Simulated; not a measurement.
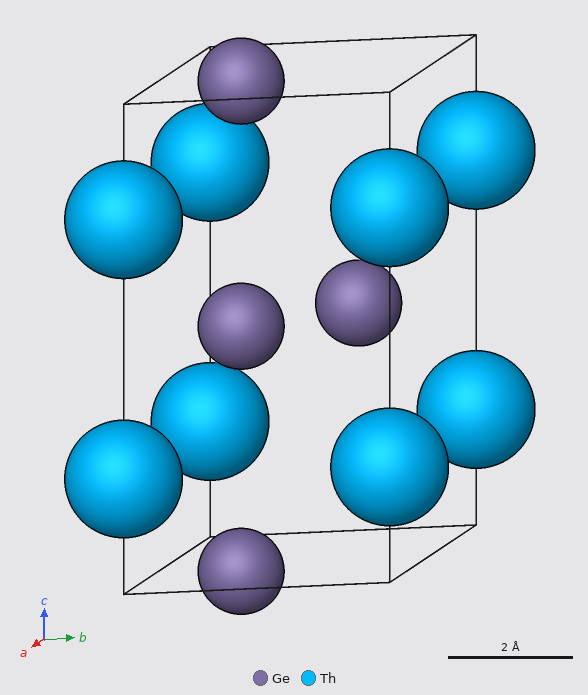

The crystal in a spheres-only representation, seen slightly off an axis. The edges of the conventional unit cell are marked. Cell: a = 4.412 Å, b = 4.412 Å, c = 8.174 Å, α = 90.00°, β = 90.00°, γ = 120.00°.

The stoichiometry is Th2Ge3. It belongs to space group P-6m2 (No. 187) and has a primitive hexagonal lattice. Cell content: 2 Th, 3 Ge, that is 1 formula unit. About every Th there are nine Ge at about 3.2 to 3.3 Å. Ge takes three kinds of site: 1d with six Th and three Ge (about 3.3 Å to Th, 2.5 Å to Ge); 1e with six Th in a distorted trigonal prismatic arrangement at about 3.2 Å; 1f with six Th and three Ge (about 3.3 Å to Th, 2.5 Å to Ge).

The initial geometry was a structure listed in the Materials Project. Earlier steps of the study may have refined or changed the cell and positions. It went into a calculation with the program.

At this level of theory the cell isn't at rest (stretched, at -6 GPa), so its distances can differ from those at equilibrium, the more so the softer the solid.

Time and hardware: the PBE single point behind this (5 atoms in its input) took 2 s of wall time on 8 threads of AMD EPYC 7R13 (Zen 3). Launch command: `dft run input.yaml --threads 8 --pin off --max-ram 12288MiB --backend cpu --events-out ev --progress --plain --runs-dir out`. The host was shared, so the time is rough. The program was a development build.
